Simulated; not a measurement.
# SnO2: valence-band photoemission, part 3 of 3

What would valence photoemission of SnO2 look like, and what sets its shape?

DFT, PBE, plane-wave PAW, default files, scalar-relativistic (the session's first sound run).

So far. Step 2 (Self-consistent run, DOS and bands): At this level the gap is 0.63 eV on the path. Step 4 (With PBEsol): At this level the gap is 0.53 eV on the path.

### Step 5. With RPBE

This step: DFT, RPBE, plane-wave PAW, default files, scalar-relativistic.

The run is repeated with RPBE on the same cell, to see how much the levels hang on the functional.

File input.yaml:

```yaml
crystal:
  lattice:
    - [-3.248897, 3.41447, 3.414021]
    - [3.248897, -3.41447, 3.414021]
    - [3.248897, 3.41447, -3.414021]
  atoms:
    - { symbol: Sn, position: [0.5, 0.0, 0.0] }
    - { symbol: Sn, position: [0.5, 0.5, 0.5] }
    - { symbol: Sn, position: [0.003599, 0.753599, 0.25] }
    - { symbol: Sn, position: [0.996401, 0.246401, 0.75] }
    - { symbol: O, position: [0.806496, 0.803774, 0.497278] }
    - { symbol: O, position: [0.806496, 0.309218, 0.002722] }
    - { symbol: O, position: [0.302435, 0.24594, 0.056495] }
    - { symbol: O, position: [0.689445, 0.24594, 0.443505] }
    - { symbol: O, position: [0.310555, 0.75406, 0.556495] }
    - { symbol: O, position: [0.193504, 0.690782, 0.997278] }
    - { symbol: O, position: [0.697565, 0.75406, 0.943505] }
    - { symbol: O, position: [0.193504, 0.196226, 0.502722] }
kpoints:
  mp_grid: { grid: [6, 6, 6] }
  band_path:
    path:
      - [[0.0, 0.0, 0.0], [0.5, -0.5, 0.5], [0.476342, -0.476342, 0.523658]]
      - [[-0.476342, 0.476342, 0.476342], [0.0, 0.0, 0.0], [0.499934, 0.499934, -0.499934]]
      - [[0.500066, -0.499934, 0.499934], [0.5, -0.5, 0.5]]
      - [[0.0, 0.0, 0.0], [0.0, 0.5, 0.0], [0.25, 0.25, 0.25], [0.5, 0.0, 0.0], [0.0, 0.0, 0.0]]
    npoints: 10
scf:
  occupations: { method: fermi_dirac, width: 0.02 }
  n_extra_bands: 28
hamiltonian:
  xc: rpbe
  pseudopotentials: { kind: paw }
output:
  forces: true
  stress: true
  dos:
    projected: true
    de: 0.05
    e_range: [-28, 12]
    nscf_kmesh: { grid: [8, 8, 8] }
  fatbands: true
```

Launch:

```sh
> dft run input.yaml --threads 4 --pin off --max-ram 8192MiB --backend cpu --events-out ev --progress --plain --runs-dir out
```

Numbers of over 12 decimals in the logs are rounded to 6 here.

The program printed:

```text
[...]
Crystal: 12 atoms, lattice volume = 151.491 Å³
Basis set: ecut = 420 eV, 2975 PW (Γ), exchange–correlation on 80×80×80 points (8 copies of the dense FFT grid, shifted against one another)
Bands: 80, of which v1, the nominal top of the filled ones, is band 52 counted from 1 (51 counted from 0)
Symmetry: 8 space group operations
[...]
k-points: 46 of 216
[...]
SCF iter   1: F=—  HF=-28683.935610 eV  |F-HF|=—  |Δ(HF+E_count)|=         —  Δρ=4.35e-3  dr2=2.02e-2  ethr=1.77e-3  ⟨swp⟩=5.7  Hψ=15433  notcnv=0  defer=454
[...]
SCF iter   6: F=-28683.933221 eV  HF=-28683.933221 eV  |F-HF|=8.36e-8  |Δ(HF+E_count)|=   7.30e-6  Δρ=8.06e-6  dr2=8.11e-8  ethr=9.62e-11  ⟨swp⟩=13.2  Hψ=25088  notcnv=0
SCF 1 converged in 6 iterations: F = -28683.933221 eV  dr2 = 8.11e-8
[...]
SCF converged after 6 iterations
Free energy (F): -28683.933221 eV
[...]
Internal energy: -28683.933221 eV  (E = F + TS)
E sigma→0 (E₀):  -28683.933221 eV
Fermi energy:    9.193864 eV
[...]
--- Forces (eV/Å), atoms counted from 1 ---
  atom   1  Sn    -0.00000000     0.00000000     0.00000000
  atom   2  Sn     0.00000000     0.00000000     0.00000000
  atom   3  Sn     0.00000000     0.00000000    -0.05702374
  atom   4  Sn     0.00000000     0.00000000     0.05702374
  atom   5  O      0.02912954    -0.00000000     0.00305611
  atom   6  O     -0.02912954    -0.00000000     0.00305611
  atom   7  O      0.00000000     0.00369237     0.03261156
  atom   8  O      0.00000000    -0.00369237     0.03261156
  atom   9  O      0.00000000     0.00369237    -0.03261156
  atom  10  O      0.02912954    -0.00000000    -0.00305611
  atom  11  O      0.00000000    -0.00369237    -0.03261156
  atom  12  O     -0.02912954    -0.00000000    -0.00305611
  max |Σ_I F_I| component: 2.21e-17 eV/Å
--- Stress (GPa, compression-positive) ---
        2.669181       0.000000       0.000000
        0.000000       3.301402       0.000000
        0.000000       0.000000       3.331219
  P = ⅓ Tr σ = 3.1006 GPa (31.006 kbar)
--- Band table (eV; the first three rows and the last of 46) ---
  k-point 0: bands = [... 48 lower, 8.0713, 8.1157, 8.1232, 8.8348, 9.5517, 13.2445, 13.2470, 14.5932, ... 24 higher]
  k-point 1: bands = [... 48 lower, 8.0415, 8.0730, 8.1312, 8.7341, 10.3700, 13.3817, 13.4600, 14.6003, ... 24 higher]
  k-point 2: bands = [... 48 lower, 8.0146, 8.1043, 8.1898, 8.5443, 11.7057, 13.4602, 13.9955, 14.6458, ... 24 higher]
  k-point 45: bands = [... 48 lower, 7.6721, 7.6734, 7.9999, 8.0015, 13.1554, 13.1563, 14.4596, 14.4663, ... 24 higher]
```

It took 24 s on 4 threads of INTEL XEON PLATINUM 8581C at 2.10GHz (Emerald Rapids), shared host; peak memory 0.95 GiB.

This step gave:

- free energy: -28683.9332 eV
- Fermi energy: 9.194 eV
- pressure: 3.101 GPa
- gap on the k-mesh: 0.7169 eV
- share of occupied states in no projected shell: 0.0043 of the occupied states in the window
- gap on the path: 0.7169 eV
- least direct gap on the path: 0.7169 eV

Electronic bands along the path, in eV, zero at the valence-band maximum; v1 is the highest filled band, c1 the lowest empty one:

| point | v4 | v3 | v2 | v1 | c1 | c2 | c3 | c4 |
| --- | --- | --- | --- | --- | --- | --- | --- | --- |
| Γ | -0.76 | -0.72 | -0.71 | 0.00 | 0.72 | 4.41 | 4.41 | 5.76 |
| X | -1.16 | -1.16 | -0.83 | -0.83 | 4.32 | 4.32 | 5.62 | 5.63 |
| F0 | -1.16 | -1.16 | -0.83 | -0.83 | 4.33 | 4.33 | 5.47 | 5.78 |
| jump to Σ0 | -1.16 | -1.16 | -0.83 | -0.83 | 4.33 | 4.33 | 5.47 | 5.78 |
| Γ | -0.76 | -0.72 | -0.71 | 0.00 | 0.72 | 4.41 | 4.41 | 5.76 |
| Λ0 | -1.16 | -1.16 | -0.83 | -0.83 | 4.32 | 4.32 | 5.62 | 5.63 |
| jump to G0 | -1.16 | -1.16 | -0.83 | -0.83 | 4.32 | 4.32 | 5.62 | 5.63 |
| X | -1.16 | -1.16 | -0.83 | -0.83 | 4.32 | 4.32 | 5.62 | 5.63 |
| jump to Γ | -0.76 | -0.72 | -0.71 | 0.00 | 0.72 | 4.41 | 4.41 | 5.76 |
| R | -0.80 | -0.79 | -0.49 | -0.46 | 4.05 | 4.05 | 5.64 | 5.66 |
| W | -0.76 | -0.76 | -0.75 | -0.75 | 5.01 | 5.01 | 5.02 | 5.02 |
| S | -0.73 | -0.73 | -0.59 | -0.58 | 3.93 | 3.93 | 5.89 | 5.90 |
| Γ | -0.76 | -0.72 | -0.71 | 0.00 | 0.72 | 4.41 | 4.41 | 5.76 |

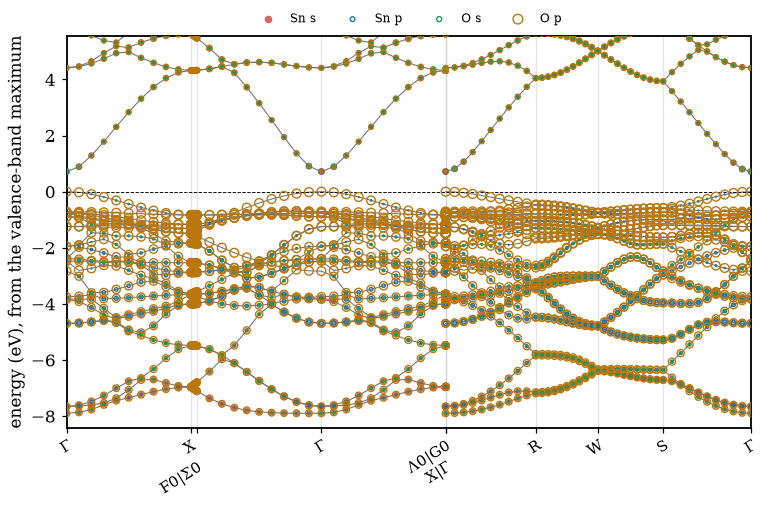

Electronic bands along the path; dots are coloured as in the legend, and their area grows with the weight.

The two runs compared:

| quantity | this run | base run | difference |
| --- | --- | --- | --- |
| gap on the path (eV) | 0.7169 | 0.6271 | 0.0898 |
| least direct gap on the path (eV) | 0.7169 | 0.6271 | 0.0898 |
| gap on the k-mesh (eV) | 0.71688 | 0.62709 | 0.0898 |

The two runs differ clearly in the gap on the path: 0.717 eV against 0.627 eV.

At this level the gap is 0.72 eV on the path.

### Step 6. Other settings: crystal.symmetry = {"detect": false}

This step: DFT, PBE, plane-wave PAW, default files, scalar-relativistic; changed: crystal.symmetry = {"detect": false}.

Some settings are changed to see whether the read-outs move.

input.yaml, as its differences from that of step 5:

```diff
@@ -18,11 +18,5 @@
     - { symbol: O, position: [0.193504, 0.196226, 0.502722] }
+  symmetry: { detect: false }
 kpoints:
   mp_grid: { grid: [6, 6, 6] }
-  band_path:
-    path:
-      - [[0.0, 0.0, 0.0], [0.5, -0.5, 0.5], [0.476342, -0.476342, 0.523658]]
-      - [[-0.476342, 0.476342, 0.476342], [0.0, 0.0, 0.0], [0.499934, 0.499934, -0.499934]]
-      - [[0.500066, -0.499934, 0.499934], [0.5, -0.5, 0.5]]
-      - [[0.0, 0.0, 0.0], [0.0, 0.5, 0.0], [0.25, 0.25, 0.25], [0.5, 0.0, 0.0], [0.0, 0.0, 0.0]]
-    npoints: 10
 scf:
@@ -31,3 +25,3 @@
 hamiltonian:
-  xc: rpbe
+  xc: pbe
   pseudopotentials: { kind: paw }
@@ -41,2 +35 @@
     nscf_kmesh: { grid: [8, 8, 8] }
-  fatbands: true
```

The program printed:

```text
[...]
Crystal: 12 atoms, lattice volume = 151.491 Å³
Basis set: ecut = 420 eV, 2975 PW (Γ), exchange–correlation on 80×80×80 points (8 copies of the dense FFT grid, shifted against one another)
Bands: 80, of which v1, the nominal top of the filled ones, is band 52 counted from 1 (51 counted from 0)
Symmetry: 1 space group operations
k-points: 112 of 216 (time reversal used)
[...]
SCF iter   1: F=—  HF=-28635.930238 eV  |F-HF|=—  |Δ(HF+E_count)|=         —  Δρ=1.33e-3  dr2=1.25e-3  ethr=1.77e-3  ⟨swp⟩=5.9  Hψ=38039  notcnv=0  defer=1021
[...]
SCF iter   6: F=-28635.932327 eV  HF=-28635.932327 eV  |F-HF|=5.23e-8  |Δ(HF+E_count)|=   1.31e-7  Δρ=8.21e-6  dr2=8.34e-8  ethr=9.62e-11  ⟨swp⟩=13.8  Hψ=52848  notcnv=0
SCF 1 converged in 6 iterations: F = -28635.932327 eV  dr2 = 8.34e-8
[...]
SCF converged after 6 iterations
Free energy (F): -28635.932327 eV
[...]
Internal energy: -28635.932327 eV  (E = F + TS)
E sigma→0 (E₀):  -28635.932327 eV
Fermi energy:    9.002288 eV
[...]
--- Forces (eV/Å), atoms counted from 1 ---
  atom   1  Sn     0.00000172    -0.00000078    -0.00001656
  atom   2  Sn    -0.00000177    -0.00000028    -0.00001197
  atom   3  Sn    -0.00000117    -0.00005755    -0.05899344
  atom   4  Sn     0.00000059     0.00006175     0.05900008
  atom   5  O      0.03298849     0.00000008     0.03108491
  atom   6  O     -0.03298845     0.00000008     0.03108799
  atom   7  O     -0.00000032     0.03171462     0.03266311
  atom   8  O     -0.00000017    -0.03176817     0.03265786
  atom   9  O      0.00000023     0.03176434    -0.03265980
  atom  10  O      0.03298850     0.00000020    -0.03107534
  atom  11  O      0.00000018    -0.03171416    -0.03266451
  atom  12  O     -0.03298828     0.00000020    -0.03107633
  max |Σ_I F_I| component: 3.99e-6 eV/Å
--- Stress (GPa, compression-positive) ---
       -1.367800       0.000000       0.000000
        0.000000      -0.555739      -0.000003
        0.000000      -0.000003      -0.526446
  P = ⅓ Tr σ = -0.8167 GPa (-8.167 kbar)
--- Band table (eV; the first three rows and the last of 112) ---
  k-point 0: bands = [... 48 lower, 7.9213, 7.9612, 7.9694, 8.6882, 9.3153, 13.0089, 13.0115, 14.3339, ... 24 higher]
  k-point 1: bands = [... 48 lower, 7.8905, 7.9210, 7.9773, 8.5860, 10.1474, 13.1478, 13.2244, 14.3453, ... 24 higher]
  k-point 2: bands = [... 48 lower, 7.8630, 7.9511, 8.0369, 8.3940, 11.4849, 13.2299, 13.7609, 14.4012, ... 24 higher]
  k-point 111: bands = [... 48 lower, 7.5177, 7.5190, 7.8476, 7.8492, 12.9227, 12.9235, 14.2293, 14.2362, ... 24 higher]
```

It took 75 s on 4 threads; peak memory 1.7 GiB; 4.9 min of CPU time.

Numbers from this step:

| Quantity | Value |
| --- | --- |
| free energy | -28635.9323 eV |
| Fermi energy | 9.002 eV |
| symmetry operations | 1 |
| pressure | -0.8167 GPa |
| gap on the k-mesh | 0.6271 eV |

Simulated valence spectra by photon energy, shown to 13 eV, since a deeper line would dwarf them at some energies; the 100 % can be that line's tail at the edge; this run's widths, added to any smearing of the DOS itself: Gaussian 0.1 eV, Lorentzian 0.2 eV plus 0.08 an eV of depth. The intensity by binding energy, zero at the valence-band maximum; values in % of the maximum within 13 eV:

| binding energy (eV) | 21.2 eV | 150 eV | 1486.7 eV | 5950 eV |
| --- | --- | --- | --- | --- |
| 0 | 9.49 | 9.65 | 16.3 | 4.89 |
| 2 | 46.8 | 47.6 | 77.5 | 30.5 |
| 4 | 35.4 | 35.1 | 89.8 | 55.9 |
| 6 | 10.4 | 13.0 | 74.7 | 65.0 |
| 8 | 4.26 | 5.70 | 51.0 | 38.9 |
| 10 | 0.654 | 1.64 | 39.3 | 13.4 |
| 12 | - | 2.18 | 62.2 | 18.9 |

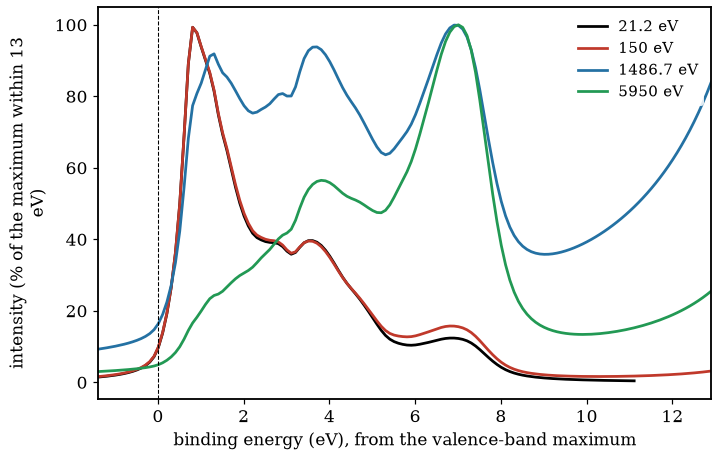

Intensity against binding energy.

Spectra as before, but with a recipe of its own (widths, and in some runs the light), which changes peak heights and what is resolved: Gaussian 0.1 eV, Lorentzian 0.2 eV plus 0.08 times the binding energy, linear light, analyser at 0°, Fermi edge at 77 K; some photon energies differ too.

The two runs compared:

| quantity | this run | base run | difference |
| --- | --- | --- | --- |
| gap on the k-mesh (eV) | 0.62709 | 0.62709 | 9.5e-7 |

The gap on the k-mesh moves by 0.00 eV at most against the base run, and the converged energy is the same to the last digits.

### Step 7. Results

```
least gap on the mesh and the path                           : 0.63 eV
strongest listed peak within 13 eV of the zero, at 1486.7 eV : 1.3 eV binding, led by Sn 4d
strongest listed peak within 13 eV of the zero, at 21.2 eV   : 0.8 eV binding, mostly O 2p
PBE (23 s on 4 threads)                                      : gap 0.63 eV, highest Al Kα peak within 13 eV at 1.3 eV (Sn 4d)
spin–orbit (5.8 min on 4 threads)                            : gap 0.63 eV, highest Al Kα peak within 13 eV at 1.2 eV (O 2p)
PBEsol (24 s on 4 threads)                                   : gap 0.53 eV, highest Al Kα peak within 13 eV at 1.3 eV (O 2p)
RPBE (24 s on 4 threads)                                     : gap 0.72 eV, highest Al Kα peak within 13 eV at 1.2 eV (O 2p)
other settings (75 s on 4 threads)                           : gap 0.63 eV, highest Al Kα peak within 13 eV at 6.9 eV (Sn 5s)
```

In words: SnO2 is an insulator or semiconductor at the base level (gap 0.63 eV), and its valence spectrum changes with photon energy as the shells' cross sections do. At 21.2 eV the valence spectrum has its highest listed peaks within 10.8 eV at 0.8 eV (O 2p) and 3.6 eV (O 2p). At 1486.7 eV the valence spectrum has its highest listed peaks within 13 eV at 1.3 eV (mixed, Sn 4d leading), 2.8 eV (mixed, Sn 5p leading), 3.6 eV (mixed, Sn 5p leading) and 7.0 eV (Sn 5s), and the deeper Sn 4d line at 20.1 eV is higher still (without the spin–orbit splitting that a measurement shows). The shell named is the one with most of the intensity, cross sections included, not always the one with most states there. With spin-orbit coupling on, the gap on the path stays within 0.02 eV. With PBEsol, the gap on the path moves from 0.63 to 0.53 eV. With RPBE, the gap on the path moves from 0.63 to 0.72 eV. At 21.2 eV the area is led by O 2p (97 %), at 5414.7 eV by Sn 4d (75 %), a shell that the model's window at 21.2 eV leaves out. These are Kohn–Sham levels; self-energy shifts and satellites are missing. Semilocal functionals underbind filled localised shells, so the Sn 4d peak should lie deeper in a measurement, and spin–orbit coupling splits d and f lines of heavy atoms. Each run has its own recipe for the spectra (widths, photon energies, in some runs the light), so peak heights and places can differ between runs for that reason too. The structure comes from a computed Materials Project entry, not from a measurement. Semilocal Kohn–Sham gaps are too small as a rule.

[Logs are printed without paths, hosts, clocks, repeated set-up lines and the standing remarks that a program may print on its own settings, such as how far it seeks lower states.]

[Hosts, paths, dates, database ids (printed as entryN), source tags and the programs' standing remarks are cut or masked in the printed files.]

[Maps of the electrostatic potential energy from the program leave out the sawtooth potential of an applied field or a dipole correction, so their vacuum need not be flat; work functions include it.]

[Peak lists hold at most the 14 tallest peaks of each spectrum; further lines can be left out.]
